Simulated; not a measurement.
# The substitutional impurity Se_O in Al2O3 (R-3c) at charge +1

One charge state (+1) of a substitutional impurity in Al2O3 (R-3c), run in a cell of 80 host atoms with 1 O taken out and 1 Se put in.

Method: plane-wave PAW DFT, PBEsol; relaxation and single points of a defect supercell at fixed charge in a uniform background.

## 1. Starting point

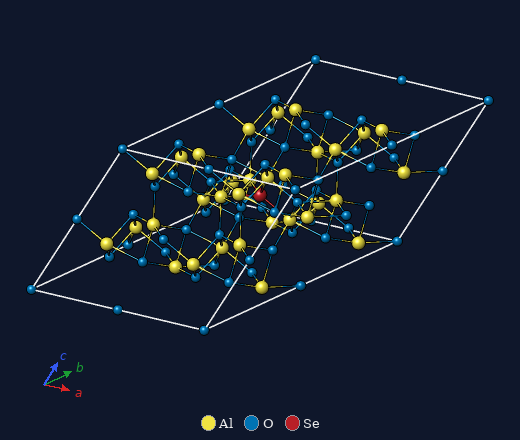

The cell as given, from a free direction (aluminium yellow, oxygen blue, selenium red). Bonds to atoms that aren't drawn are left out. Some periodic images of atoms are drawn too.

The cell holds 80 atoms: 32 Al, 47 O and 1 Se. Cell: a = 10.278 Å, b = 10.278 Å, c = 10.278 Å, α = 55.3°, β = 55.3°, γ = 55.3°. It derives from Al2O3 (space group R-3c). Nearest the centre at fractional (0.625, 0.278, 0.472): Se49 at 0.00 Å, Al2 at 1.86 Å, Al41 at 1.86 Å, Al53 at 1.97 Å, Al54 at 1.97 Å, O16 at 2.53 Å, O80 at 2.53 Å, O58 at 2.62 Å. The cell carries charge +1.

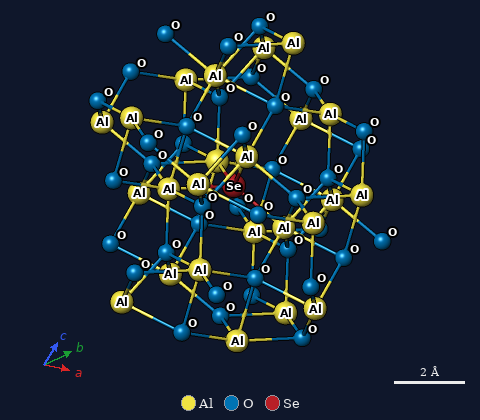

The atoms within 5 Å of the centre.

Known beforehand: the electronic dielectric constant, (3.29, 3.29, 3.26), and the static one, (9.66, 9.66, 11.75), from a response run on this crystal (DFPT, PBEsol) at that run's own cell.

The cell's shortest repeat is 9.5 Å.

The run is spin-polarised, with the moment locked to 1 μB.

## 2. Geometry, PBEsol

Random displacements of about 0.05 Å break the site symmetry at the start, so that the relaxation can reach a distorted minimum if there is one. Forces are taken at one point at (¼, ¼, ¼). The cell holds 1 electron fewer than the neutral one, with a uniform background that keeps it neutral on the whole. The electron count is odd, so at least one spin is unpaired; this run locks the moment at 1 μB.

qp1_M1.relax/input.yaml reads:

```yaml
crystal:
  lattice:
    - [4.77330533, 2.75586912, 8.67524507]
    - [-4.77330533, 2.75586912, 8.67524507]
    - [0.0, -5.51173823, 8.67524507]
  atoms:
    - { symbol: Al, position: [0.3239766, 0.3239766, 0.3239766] }
    - { symbol: Al, position: [0.4260234, 0.4260234, 0.4260234] }
    - { symbol: Al, position: [0.0739766, 0.0739766, 0.0739766] }
    - { symbol: Al, position: [0.1760234, 0.1760234, 0.1760234] }
    - { symbol: O, position: [0.22208415, 0.02791585, 0.375] }
    - { symbol: O, position: [0.47208415, 0.125, 0.27791585] }
    - { symbol: O, position: [0.02791585, 0.375, 0.22208415] }
    - { symbol: O, position: [0.375, 0.22208415, 0.02791585] }
    - { symbol: O, position: [0.125, 0.27791585, 0.47208415] }
    - { symbol: O, position: [0.27791585, 0.47208415, 0.125] }
    - { symbol: Al, position: [0.3239766, 0.3239766, 0.8239766] }
    - { symbol: Al, position: [0.4260234, 0.4260234, 0.9260234] }
    - { symbol: Al, position: [0.0739766, 0.0739766, 0.5739766] }
    - { symbol: Al, position: [0.1760234, 0.1760234, 0.6760234] }
    - { symbol: O, position: [0.22208415, 0.02791585, 0.875] }
    - { symbol: O, position: [0.47208415, 0.125, 0.77791585] }
    - { symbol: O, position: [0.02791585, 0.375, 0.72208415] }
    - { symbol: O, position: [0.375, 0.22208415, 0.52791585] }
    - { symbol: O, position: [0.125, 0.27791585, 0.97208415] }
    - { symbol: O, position: [0.27791585, 0.47208415, 0.625] }
    - { symbol: Al, position: [0.3239766, 0.8239766, 0.3239766] }
    - { symbol: Al, position: [0.4260234, 0.9260234, 0.4260234] }
    - { symbol: Al, position: [0.0739766, 0.5739766, 0.0739766] }
    - { symbol: Al, position: [0.1760234, 0.6760234, 0.1760234] }
    - { symbol: O, position: [0.22208415, 0.52791585, 0.375] }
    - { symbol: O, position: [0.47208415, 0.625, 0.27791585] }
    - { symbol: O, position: [0.02791585, 0.875, 0.22208415] }
    - { symbol: O, position: [0.375, 0.72208415, 0.02791585] }
    - { symbol: O, position: [0.125, 0.77791585, 0.47208415] }
    - { symbol: O, position: [0.27791585, 0.97208415, 0.125] }
    - { symbol: Al, position: [0.3239766, 0.8239766, 0.8239766] }
    - { symbol: Al, position: [0.4260234, 0.9260234, 0.9260234] }
    - { symbol: Al, position: [0.0739766, 0.5739766, 0.5739766] }
    - { symbol: Al, position: [0.1760234, 0.6760234, 0.6760234] }
    - { symbol: O, position: [0.22208415, 0.52791585, 0.875] }
    - { symbol: O, position: [0.47208415, 0.625, 0.77791585] }
    - { symbol: O, position: [0.02791585, 0.875, 0.72208415] }
    - { symbol: O, position: [0.375, 0.72208415, 0.52791585] }
    - { symbol: O, position: [0.125, 0.77791585, 0.97208415] }
    - { symbol: O, position: [0.27791585, 0.97208415, 0.625] }
    - { symbol: Al, position: [0.8239766, 0.3239766, 0.3239766] }
    - { symbol: Al, position: [0.9260234, 0.4260234, 0.4260234] }
    - { symbol: Al, position: [0.5739766, 0.0739766, 0.0739766] }
    - { symbol: Al, position: [0.6760234, 0.1760234, 0.1760234] }
    - { symbol: O, position: [0.72208415, 0.02791585, 0.375] }
    - { symbol: O, position: [0.97208415, 0.125, 0.27791585] }
    - { symbol: O, position: [0.52791585, 0.375, 0.22208415] }
    - { symbol: O, position: [0.875, 0.22208415, 0.02791585] }
    - { symbol: Se, position: [0.625, 0.27791585, 0.47208415] }
    - { symbol: O, position: [0.77791585, 0.47208415, 0.125] }
    - { symbol: Al, position: [0.8239766, 0.3239766, 0.8239766] }
    - { symbol: Al, position: [0.9260234, 0.4260234, 0.9260234] }
    - { symbol: Al, position: [0.5739766, 0.0739766, 0.5739766] }
    - { symbol: Al, position: [0.6760234, 0.1760234, 0.6760234] }
    - { symbol: O, position: [0.72208415, 0.02791585, 0.875] }
    - { symbol: O, position: [0.97208415, 0.125, 0.77791585] }
    - { symbol: O, position: [0.52791585, 0.375, 0.72208415] }
    - { symbol: O, position: [0.875, 0.22208415, 0.52791585] }
    - { symbol: O, position: [0.625, 0.27791585, 0.97208415] }
    - { symbol: O, position: [0.77791585, 0.47208415, 0.625] }
    - { symbol: Al, position: [0.8239766, 0.8239766, 0.3239766] }
    - { symbol: Al, position: [0.9260234, 0.9260234, 0.4260234] }
    - { symbol: Al, position: [0.5739766, 0.5739766, 0.0739766] }
    - { symbol: Al, position: [0.6760234, 0.6760234, 0.1760234] }
    - { symbol: O, position: [0.72208415, 0.52791585, 0.375] }
    - { symbol: O, position: [0.97208415, 0.625, 0.27791585] }
    - { symbol: O, position: [0.52791585, 0.875, 0.22208415] }
    - { symbol: O, position: [0.875, 0.72208415, 0.02791585] }
    - { symbol: O, position: [0.625, 0.77791585, 0.47208415] }
    - { symbol: O, position: [0.77791585, 0.97208415, 0.125] }
    - { symbol: Al, position: [0.8239766, 0.8239766, 0.8239766] }
    - { symbol: Al, position: [0.9260234, 0.9260234, 0.9260234] }
    - { symbol: Al, position: [0.5739766, 0.5739766, 0.5739766] }
    - { symbol: Al, position: [0.6760234, 0.6760234, 0.6760234] }
    - { symbol: O, position: [0.72208415, 0.52791585, 0.875] }
    - { symbol: O, position: [0.97208415, 0.625, 0.77791585] }
    - { symbol: O, position: [0.52791585, 0.875, 0.72208415] }
    - { symbol: O, position: [0.875, 0.72208415, 0.52791585] }
    - { symbol: O, position: [0.625, 0.77791585, 0.97208415] }
    - { symbol: O, position: [0.77791585, 0.97208415, 0.625] }
  host:
    repeats: [2, 2, 2]
    atoms:
      - { symbol: Al, position: [0.6479532, 0.6479532, 0.6479532] }
      - { symbol: Al, position: [0.8520468, 0.8520468, 0.8520468] }
      # ... 8 more atoms of the perfect host
total_charge: 1
basis:
  ecutwfc: 420
  xc_grid: 2
hamiltonian:
  xc: pbesol
  pseudopotentials: { kind: paw, paw: { folder: soft_1 }, xc_functional: pbe }
kpoints:
  mp_grid: { grid: [1, 1, 1], shift: [0.25, 0.25, 0.25] }
magnetization:
  spin_polarized: true
  initial_magnetization: 1
  spin_locking: { lock_magnetization: hard }
scf:
  occupations: { method: fixed }
  max_iter: 60
output:
  forces: true
  charged_corrections:
    epsilon: [3.29, 3.29, 3.26]
    static_epsilon: [9.66, 9.66, 11.75]
    defect_position: [0.625, 0.277916, 0.472084]
relax:
  f_tol: 0.02
  max_steps: 80
  random_displacement: { amplitude: 0.05, seed: 6898 }
checkpoint:
  write: "../qp1_M1.relax.run"
  compress: false
  write_wavefunctions: true
  write_every: 100000
```

Launch:

```console
dft run input.yaml --threads 4 --pin off --max-ram 7536MiB --backend cpu --events-out ev --progress --plain --runs-dir out
```

Numbers of over 12 decimals in the logs are rounded to 6 here.

What it wrote:

```text
[... repeated set-up lines and file paths are left out, and long positions are rounded to six places ...]
Engine: dft, aarch64-unknown-linux-gnu
Pseudopotentials: kind: paw
Pseudopotential: Al, paw, valence charge 3, recommended cutoff 420 eV (normal), soft_1/Al.paw
Pseudopotential: O, paw, valence charge 6, recommended cutoff 420 eV (normal), soft_1/O.paw
Pseudopotential: Se, paw, valence charge 16, recommended cutoff 420 eV (normal), soft_1/Se.paw
Functional definition: PBEsol
  exchange = pbesol_x
  correlation = pbesol_c
Crystal: 80 atoms, lattice volume = 684.717 Å³
Basis set: ecut = 420 eV, 13355 PW (Γ), exchange–correlation on 144×144×144 points (8 copies of the dense FFT grid, shifted against one another)
Bands: 277, of which v1, the nominal top of the filled ones, is band 197 counted from 1 (196 counted from 0)
Symmetry: 1 space group operations
k-points: 1
Non-local potential: Al, projectors of the file, l = 0: 2, l = 1: 2, l = 2: 1
Non-local potential: O, projectors of the file, l = 0: 2, l = 1: 2, l = 2: 1
Non-local potential: Se, projectors of the file, l = 0: 2, l = 1: 2, l = 2: 3, l = 3: 1
PAW form: soft (Blöchl's): semilocal exchange-correlation on the pseudo side does not see the compensation charge
PAW frozen core: Al, regenerated for the run's functional, and the local potential with it (the file was generated under x = pbe(κ = 0.804, μ = 0.219515), c = pbe(β = 0.066725))
PAW frozen core: O, regenerated for the run's functional, and the local potential with it (the file was generated under x = pbe(κ = 0.804, μ = 0.219515), c = pbe(β = 0.066725))
PAW frozen core: Se, regenerated for the run's functional, and the local potential with it (the file was generated under x = pbe(κ = 0.804, μ = 0.219515), c = pbe(β = 0.066725))
PAW one-centre angular grid: Al, 110 points (default); XC on 64 Gauss nodes
PAW one-centre angular grid: O, 110 points (default); XC on 64 Gauss nodes
PAW one-centre angular grid: Se, 590 points (default); XC on 64 Gauss nodes
Initial density: superposition of atomic densities (chi_scale 0.1, normalization cell, long waves kept (reshape's long-wave potential 0.43 eV rms))
Starting moments: Σ|m| = 1 μB on 80 of 80 sites
Initial wavefunctions: pseudopotential atomic-orbital guess
Functional: x = pbesol(κ = 0.804, μ = 0.123457), c = pbesol(β = 0.046)
SCF iter   1: F=—  HF=-48718.019266 eV  |F-HF|=—  |Δ(HF+E_count)|=         —  Δρ=6.02e-2 (↑6.02e-2 ↓5.98e-2)  dr2=9.88e1  dr2_m=2.05e-1  M=1.000 μB ∫|m|=1.018 μB  β_m=0.30  ethr=3.10e-3  ⟨swp⟩=5.0  Hψ=1759  notcnv=0  defer=152
preconditioner: auto → Resta (q_TF=auto, 2.487 Å⁻¹)  ε∞=3.4  [insulator: Δε(μ)=0.076 eV  Ē_g=18.083 eV  n_scr=174 (ndim 8)  ℏωp=27.8 eV  f_vac=0.000  ε∞_Penn≈3.4]
spin=Collinear: Resta preconditioning applied to the charge; magnetization (m = ρ↑ − ρ↓) channel mixes plain (no charge-response kernel on spin).
SCF iter   2: F=—  HF=-48696.818508 eV  |F-HF|=—  |Δ(HF+E_count)|=    2.12e1  Δρ=3.07e-2 (↑3.01e-2 ↓3.07e-2)  dr2=2.84e1  dr2_m=1.18e-1  M=1.000 μB ∫|m|=1.032 μB  β_m=0.44  ethr=3.10e-3  ⟨swp⟩=3.0  Hψ=976  notcnv=0  defer=156
SCF iter   3: F=—  HF=-48689.541387 eV  |F-HF|=—  |Δ(HF+E_count)|=    7.28e0  Δρ=2.42e-2 (↑1.37e-2 ↓2.42e-2)  dr2=8.39e0  dr2_m=4.34e-1  M=1.000 μB ∫|m|=1.101 μB  β_m=0.44  ethr=3.10e-3  ⟨swp⟩=3.0  Hψ=810  notcnv=0  defer=156
SCF iter   4: F=—  HF=-48688.764278 eV  |F-HF|=—  |Δ(HF+E_count)|=   7.77e-1  Δρ=1.28e-2 (↑8.36e-3 ↓1.28e-2)  dr2=2.09e0  dr2_m=1.43e-1  M=1.000 μB ∫|m|=1.127 μB  β_m=0.49  ethr=2.14e-3  ⟨swp⟩=2.0  Hψ=604  notcnv=0  defer=156
SCF iter   5: F=—  HF=-48688.443031 eV  |F-HF|=—  |Δ(HF+E_count)|=   3.21e-1  Δρ=5.68e-3 (↑4.95e-3 ↓5.68e-3)  dr2=4.22e-1  dr2_m=3.55e-2  M=1.000 μB ∫|m|=1.089 μB  β_m=0.57  ethr=5.31e-4  ⟨swp⟩=2.5  Hψ=802  notcnv=0  defer=157
SCF iter   6: F=—  HF=-48688.406702 eV  |F-HF|=—  |Δ(HF+E_count)|=   3.63e-2  Δρ=2.83e-3 (↑1.22e-3 ↓2.83e-3)  dr2=1.00e-1  dr2_m=9.82e-3  M=1.000 μB ∫|m|=1.086 μB  β_m=0.58  ethr=1.07e-4  ⟨swp⟩=2.5  Hψ=832  notcnv=0  defer=157
SCF iter   7: F=—  HF=-48688.400800 eV  |F-HF|=—  |Δ(HF+E_count)|=   5.90e-3  Δρ=1.40e-3 (↑5.60e-4 ↓1.40e-3)  dr2=2.34e-2  dr2_m=2.39e-3  M=1.000 μB ∫|m|=1.080 μB  β_m=0.52  ethr=2.55e-5  ⟨swp⟩=2.5  Hψ=634  notcnv=0  defer=157
SCF iter   8: F=—  HF=-48688.398518 eV  |F-HF|=—  |Δ(HF+E_count)|=   2.28e-3  Δρ=6.68e-4 (↑3.25e-4 ↓6.68e-4)  dr2=4.93e-3  dr2_m=8.46e-4  M=1.000 μB ∫|m|=1.082 μB  β_m=0.71  ethr=5.95e-6  ⟨swp⟩=2.5  Hψ=737  notcnv=0  defer=157
SCF iter   9: F=—  HF=-48688.398879 eV  |F-HF|=—  |Δ(HF+E_count)|=   3.61e-4  Δρ=2.46e-4 (↑1.22e-4 ↓2.46e-4)  dr2=8.62e-4  dr2_m=5.46e-5  M=1.000 μB ∫|m|=1.082 μB  β_m=0.62  ethr=1.25e-6  ⟨swp⟩=2.0  Hψ=791  notcnv=0  defer=157
SCF iter  10: F=—  HF=-48688.398748 eV  |F-HF|=—  |Δ(HF+E_count)|=   1.31e-4  Δρ=6.00e-5 (↑4.70e-5 ↓6.00e-5)  dr2=6.45e-5  dr2_m=3.90e-6  M=1.000 μB ∫|m|=1.082 μB  β_m=0.66  ethr=2.19e-7  ⟨swp⟩=2.0  Hψ=735  notcnv=0  defer=157
SCF iter  11: F=—  HF=-48688.398744 eV  |F-HF|=—  |Δ(HF+E_count)|=   4.46e-6  Δρ=2.76e-5 (↑2.01e-5 ↓2.76e-5)  dr2=1.20e-5  dr2_m=6.53e-7  M=1.000 μB ∫|m|=1.082 μB  β_m=0.65  ethr=1.64e-8  ⟨swp⟩=2.0  Hψ=744  notcnv=0  defer=157
SCF iter  12: F=—  HF=-48688.398743 eV  |F-HF|=—  |Δ(HF+E_count)|=   9.78e-7  Δρ=9.62e-6 (↑7.65e-6 ↓9.62e-6)  dr2=1.66e-6  dr2_m=5.02e-8  M=1.000 μB ∫|m|=1.082 μB  β_m=0.61  ethr=2.54e-9  ⟨swp⟩=3.0  Hψ=1348  notcnv=0
SCF iter  13: F=-48688.398743 eV  HF=-48688.398743 eV  |F-HF|=8.66e-8  |Δ(HF+E_count)|=   9.29e-8  Δρ=3.38e-6 (↑2.42e-6 ↓3.38e-6)  dr2=1.96e-7  dr2_m=6.89e-9  M=1.000 μB ∫|m|=1.082 μB  ethr=4.23e-10  ⟨swp⟩=2.0  Hψ=955  notcnv=0
SCF 1 converged in 13 iterations: F = -48688.398743 eV  dr2 = 1.96e-7
  greatest PAW one-centre occupation: 1.000 electrons in one spin orbital (limit 2), on the Se atom at site 48 (counted from 0), in its partial waves of l = 2
relax step   1: F+E_penalty+E_count = -48688.39874288 eV  Δ(F+E_penalty+E_count) = +0.000e0 eV  max|allowed force component| = 1.431e1 eV/Å  Δτ_max = 0.0000 Å  (13 SCF iters, dr2 threshold 1.00e-5 eV, accepted)
[... the SCF cycles and remarks between the steps are left out from here to the last step ...]
relax step   2: F+E_penalty+E_count = -48694.23215820 eV  Δ(F+E_penalty+E_count) = -5.833e0 eV  max|allowed force component| = 5.603e0 eV/Å  Δτ_max = 0.1948 Å  (7 SCF iters, dr2 threshold 1.00e-4 eV, accepted)
relax step   3: F+E_penalty+E_count = -48696.92968855 eV  Δ(F+E_penalty+E_count) = -2.698e0 eV  max|allowed force component| = 1.150e0 eV/Å  Δτ_max = 0.2000 Å  (6 SCF iters, dr2 threshold 1.00e-4 eV, accepted)
relax step   4: F+E_penalty+E_count = -48697.02234295 eV  Δ(F+E_penalty+E_count) = -9.265e-2 eV  max|allowed force component| = 6.790e-1 eV/Å  Δτ_max = 0.1725 Å  (7 SCF iters, dr2 threshold 8.27e-5 eV, accepted)
relax step   5: F+E_penalty+E_count = -48697.17673187 eV  Δ(F+E_penalty+E_count) = -1.544e-1 eV  max|allowed force component| = 1.349e-1 eV/Å  Δτ_max = 0.1672 Å  (7 SCF iters, dr2 threshold 2.88e-5 eV, accepted)
relax step   6: F+E_penalty+E_count = -48697.18145332 eV  Δ(F+E_penalty+E_count) = -4.721e-3 eV  max|allowed force component| = 8.794e-2 eV/Å  Δτ_max = 0.0185 Å  (6 SCF iters, dr2 threshold 1.14e-6 eV, accepted)
relax step   7: F+E_penalty+E_count = -48697.18271071 eV  Δ(F+E_penalty+E_count) = -1.257e-3 eV  max|allowed force component| = 1.227e-2 eV/Å  Δτ_max = 0.0117 Å  (6 SCF iters, dr2 threshold 4.83e-7 eV, accepted)
iter 1 solved again at ethr=6.05e-12 eV; its pass at ethr=3.10e-3 eV (dr2=2.38e-8 eV) is discarded
SCF iter   1: F=—  HF=-48697.182711 eV  |F-HF|=—  |Δ(HF+E_count)|=         —  Δρ=1.14e-6 (↑1.13e-6 ↓1.14e-6)  dr2=2.38e-8  dr2_m=5.25e-10  M=1.000 μB ∫|m|=1.080 μB  β_m=0.30  ethr=6.05e-12  ⟨swp⟩=1.0  Hψ=1258  notcnv=0  defer=153
SCF iter   2: F=-48697.182711 eV  HF=-48697.182711 eV  |F-HF|=3.06e-9  |Δ(HF+E_count)|=   2.10e-9  Δρ=7.37e-7 (↑7.37e-7 ↓7.10e-7)  dr2=1.00e-8  dr2_m=3.03e-10  M=1.000 μB ∫|m|=1.080 μB  ethr=6.05e-12  ⟨swp⟩=2.0  Hψ=955  notcnv=0
SCF 8 converged in 2 iterations: F = -48697.182711 eV  dr2 = 1.00e-8
relax step   8: F+E_penalty+E_count = -48697.18271072 eV  Δ(F+E_penalty+E_count) = -6.658e-9 eV  max|allowed force component| = 1.227e-2 eV/Å  Δτ_max = 0.0000 Å  (2 SCF iters, accepted)
NSCF: frozen V_eff on 1 k-points
the band table was solved once a step of the walk had ended and its energy, with any forces and stress, was formed, with the checks that follow a solve (2782 applications of the Hamiltonian). They found nothing against the state; [...]
SCF converged after 2 iterations
Magnetization: 1.0000 μB (197.0000 up, 196.0000 down)
Absolute magnetization: 1.0731 μB (∫|ρ↑−ρ↓|, with the PAW one-centre terms)
Spin contamination: 0.0013 ħ² per cell (⟨S²⟩ above its minimum at these occupations)
Per-site moments (μB) at R_I (Å): [(6.402569107670748e-5, 0.755074), (-0.00103038, 0.723772), (-1.4338353522487941e-5, 0.765752), [... 77 left out ...]
Free energy (F): -48697.182711 eV
Harris-Foulkes:  -48697.182711 eV  (|F-HF|=3.06e-9)
Internal energy: -48697.182711 eV  (E = F + TS)
E sigma→0 (E₀):  -48697.182711 eV
Fermi energy:    8.870232 (↑ 8.870232, ↓ 8.848671) eV
--- Per-component energies (eV) ---
  E_band       = 189.821960
  E_kinetic    = 9045.152346
  E_local      = -17946.812482  (includes V_loc(G=0)·N_el)
  E_nonlocal   = 2423.308395
  E_hartree    = 7225.289837
  E_xc         = -4693.050463
  E_vxc        = -5412.636963  (∫ρ·V_xc dr)
  E_paw        = -24108.017465  (= ΣΔE_a)
  E_vpaw       = -2369.805783  (= ΣTr[D̂ρ^β])
  E_aug_tail   = 0.036822  (compensation charges beyond the density's cutoff)
  E_ewald      = -20646.369135
  E_core_change = 3.279434  (= ΣΔE_core)
  E_smearing   = -0.000000  (= −TS)
  E_closure    = 0.000000  (closes the sum)
  E_deformation_potential = 18.884523  (in the stress; not in F)
  Σ components = -48697.182711   (vs F -48697.182711, Δ=0.00e0)
--- Forces (eV/Å), atoms counted from 1 ---
  atom   1  Al     0.00130140    -0.00192483     0.00065039
  atom   2  Al     0.00617574    -0.00266958    -0.00752245
  [... 13 atoms left out ...]
  atom  16  O      0.00012970    -0.01014214     0.00021294
  [... 1 atom left out ...]
  atom  18  O     -0.00041666     0.00109720    -0.00178107
  [... 22 atoms left out ...]
  atom  41  Al    -0.00025599    -0.00234004    -0.00302300
  [... 3 atoms left out ...]
  atom  45  O     -0.00402940     0.00205697     0.00464237
  [... 3 atoms left out ...]
  atom  49  Se     0.00166401     0.00884612     0.00072137
  [... 3 atoms left out ...]
  atom  53  Al    -0.00755209    -0.00236411     0.00416190
  atom  54  Al    -0.00031452     0.00089785     0.00028741
  [... 3 atoms left out ...]
  atom  58  O      0.00038565     0.00232321     0.00079194
  [... 21 atoms left out ...]
  atom  80  O      0.00249985     0.00167260    -0.00231708
  max |Σ_I F_I| component: 3.07e-5 eV/Å
--- Charged-cell corrections in eV (Makov–Payne, q = +1.000 e, ε = [9.660, 9.660, 11.750]) ---
  F (periodic)     = -48697.182711  (uncorrected; the corrections below are reported, never added to it)
  E_corr1          = +0.228800  (monopole, q²α_M/2ε̄L, of the cell on which ε is isotropic)
  F Makov-Payne    = -48696.953911  (F + E_corr1; no measured alignment; for a localised charge, not one spread in a band: unchecked)
  no potential alignment in this run, which stands beside a crystal: run the host's input off dft write-host-input, and read the two finished runs by dft place-levels (neither reads a slab, a wire or a sheet, whose cell leaves a vacuum)
--- Band table (eV) ---
  k-point 0 ↑: bands = ["-37.5556", "-37.4895", "-37.4842", "-37.2896", [... 269 left out ...] "20.7430", "20.7641", "20.8638", "20.8763"]
  k-point 0 ↓: bands = ["-37.4218", "-37.3842", "-37.3789", "-37.2669", [... 269 left out ...] "20.7516", "20.7828", "20.8717", "20.8861"]
--- Relaxed structure (8 steps of the walk, 8 accepted, 0 SCFs on fresh bases) ---
  F+E_penalty+E_count = -48697.18271072 eV   max|allowed force component| = 1.227e-2 eV/Å
  atoms:
    - { symbol: Al, position: [0.321071, 0.319473, 0.323255] }
    - { symbol: Al, position: [0.382080, 0.461923, 0.415613] }
    [... 13 atoms left out ...]
    - { symbol: O, position: [0.470081, 0.118174, 0.783505] }
    [... 1 atom left out ...]
    - { symbol: O, position: [0.366320, 0.222678, 0.528632] }
    [... 22 atoms left out ...]
    - { symbol: Al, position: [0.867267, 0.334264, 0.288458] }
    [... 3 atoms left out ...]
    - { symbol: O, position: [0.715973, 0.032802, 0.380464] }
    [... 3 atoms left out ...]
    - { symbol: Se, position: [0.624654, 0.300561, 0.449196] }
    [... 3 atoms left out ...]
    - { symbol: Al, position: [0.558273, 0.060170, 0.590290] }
    - { symbol: Al, position: [0.691294, 0.159378, 0.689644] }
    [... 3 atoms left out ...]
    - { symbol: O, position: [0.883119, 0.221270, 0.527131] }
    [... 21 atoms left out ...]
    - { symbol: O, position: [0.779547, 0.966227, 0.631720] }
```

Elapsed: 2.5 min, on 4 threads of Arm Neoverse V1, shared host; peak memory 2.4 GiB.

(Part 1 of 2 ends here.)

[Logs are printed without paths, hosts, clocks, repeated set-up lines and the standing remarks that a program may print on its own settings, such as how far it seeks lower states.]

[Hosts, paths, dates, database ids (printed as entryN), source tags and the programs' standing remarks are cut or masked in the printed files.]

[A defect's name tells the site on which it was built; relaxed atoms can leave that site.]

[For some hosts the program warned that the k-mesh of the response run may be too coarse for force constants and the static dielectric constant; such warnings are not shown here.]
